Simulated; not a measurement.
## Single-point calculation of WN₃H₄Cl

The run: single-point calculation of WN₃H₄Cl. Method and program: RKS PBE0-D4/def2-TZVPP.

The geometry comes from this level: PBE0-D4/def2-TZVP.

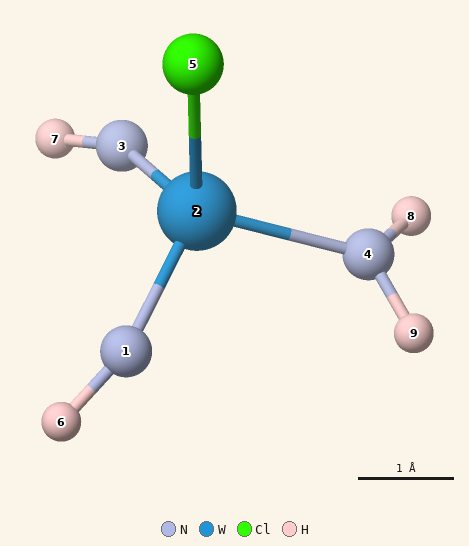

The input geometry (ball-and-stick view, seen at a tilt; atoms are numbered from 1 in the order of the input). Sticks mark near contacts. Bond lengths as drawn: Cl–W 2.30 Å, H–N 1.01 Å and N–W 1.75 to 1.94 Å.

**Summary**

```json
{"quantity": "outcome", "value": "converged"}
{"quantity": "total energy", "value": "−18880.7011 eV"}
{"quantity": "mean-field energy", "value": "−18880.4813 eV"}
{"quantity": "dispersion energy", "value": "−0.2197 eV"}
{"quantity": "SCF solution under orbital rotations", "value": "stable"}
{"quantity": "HOMO", "value": "−7.67 eV"}
{"quantity": "LUMO", "value": "−1.13 eV"}
{"quantity": "hardware", "value": "4 threads of Arm Neoverse V2, 23 GiB of memory available, shared host"}
{"quantity": "wall time", "value": "2.6 s (CPU time 9.6 s)"}
{"quantity": "peak memory", "value": "0.63 GiB"}
```

**Input**
```yaml
crystal:
  periodic: [false, false, false]
  atoms:
    - {symbol: N, position_ang: [-1.192448, 1.225527, -0.384071]}
    - {symbol: W, position_ang: [0.258377, 0.375956, 0.092899]}
    - {symbol: N, position_ang: [1.237987, -0.140403, -1.259279]}
    - {symbol: N, position_ang: [-0.313649, -1.233021, 1.014822]}
    - {symbol: Cl, position_ang: [1.518001, 1.757731, 1.434511]}
    - {symbol: H, position_ang: [-1.844618, 1.655950, -1.020544]}
    - {symbol: H, position_ang: [1.503182, -0.225371, -2.227892]}
    - {symbol: H, position_ang: [0.153852, -2.120944, 0.916126]}
    - {symbol: H, position_ang: [-1.232183, -1.341625, 1.416329]}
basis:
  gaussian: {orbitals: def2-TZVPP}
hamiltonian: {xc: pbe0, dispersion: d4}
output: {orbitals: {seedname: orbitals}}
```

Command:
```bash
dft run in.yaml --threads 4 --pin off --events-out ev --progress --plain --max-ram 10444MiB
```

**Output**
```
Functional definition: PBE0
  name "PBE0"
  cite "Adamo & Barone, J. Chem. Phys. 110, 6158 (1999) doi:10.1063/1.478522"
  cite "Perdew, Burke & Ernzerhof, Phys. Rev. Lett. 77, 3865 (1996) doi:10.1103/PhysRevLett.77.3865"
  parent pbe
  parameter a = 0.25
  parameter kappa = 0.804
  parameter beta = 0.06672455060314922
  exchange = (1 - a)*pbe_x(kappa = kappa, mu = beta*pi^2/3) + a*exact_x
  correlation = pbe_c(beta = beta)
1426 factors; their error is unknown
mean field evaluation 1: about -18858.6838 eV, gradient 1.1e2 eV
mean field evaluation 2: about -18729.7207 eV, gradient 2.6e2 eV
mean field evaluation 4: about -18879.2809 eV, gradient 2.3e1 eV
mean field evaluation 8: about -18880.4274 eV, gradient 2.2e-1 eV
mean field evaluation 16: about -18880.4813 eV, gradient 3.3e-4 eV
mean field -18880.48131381 eV, -693.8448906326 hartree, gradient 6.9e-5 eV, S^2 0.000000; 0 other end points of the search recorded, 0 dependent functions left out
reference -18880.48134556 eV, -693.8448917995 hartree; 28, 28 occupied and 219, 219 virtual orbitals, 1426 factors
Total energy: -18880.70105446 eV, -693.8529659526 hartree
```

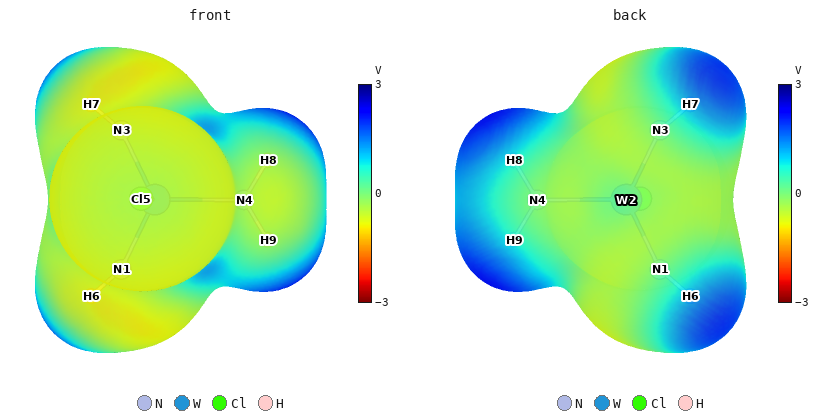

The electrostatic potential painted on the density surface at 0.002 e/bohr³, seen face on and from behind; the colour scale runs from red (negative) to blue (positive).

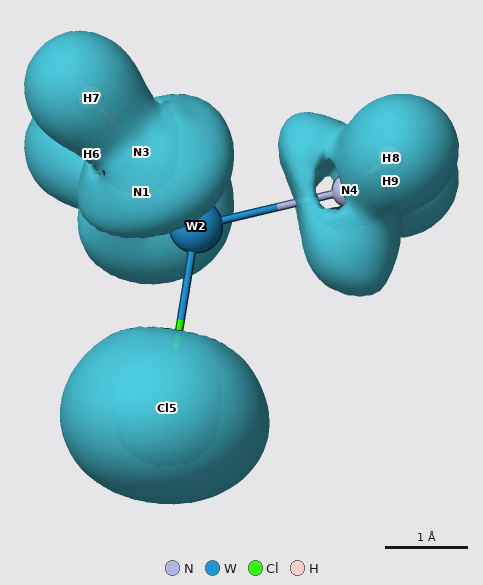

Isosurface of the electron localisation function at 0.75 (cyan), seen from the side. Only the valence region is drawn (cores and ρ < 0.01 e/Å³ removed). Values along some short contacts: W–N (1.75 Å): the ELF peaks at about 0.75 in the valence shell of N, 0.6 Å from its nucleus, and drops to about 0.35 between the two atoms. W–Cl (2.30 Å): the ELF peaks at about 0.85 in the valence shell of Cl, 0.8 Å from its nucleus, and is about 0.45 at the midpoint.

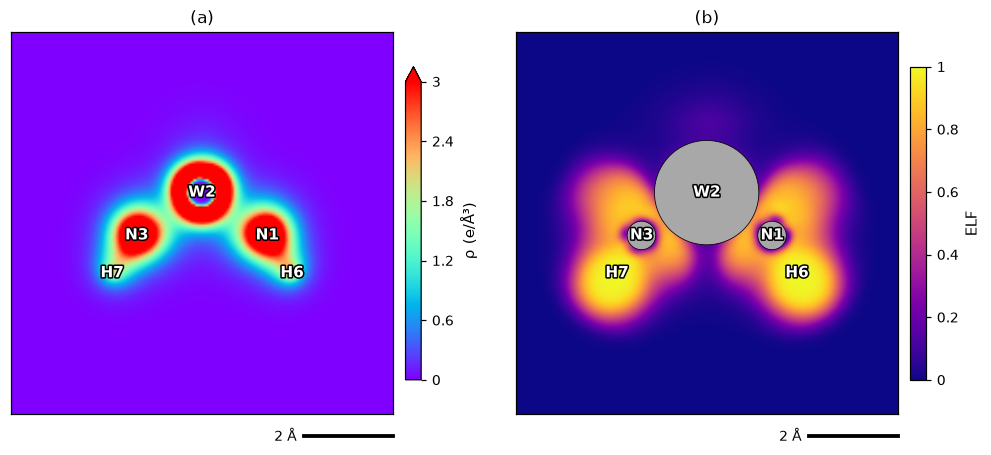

(a) electron density; (b) electron localisation function on the plane of atoms W2, N1 and H6. Grey discs, where drawn, cover atomic cores. Atoms in the plane: N, W and H. N–H (1.01 Å): ρ at the midpoint is about 2.9 e/Å³, with its minimum of 2.3 e/Å³ about 0.8 Å from N; the ELF climbs to about 1 towards the hydrogen, as it does in any bond to H; a covalent bond by its length.

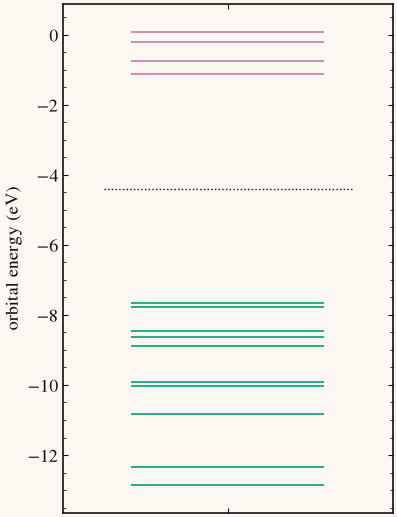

Orbital energies near the frontier; the dotted line parts filled from empty levels, and levels within 0.02 eV of each other stand side by side. Highest filled −7.67 eV, lowest empty −1.13 eV, 6.54 eV apart.
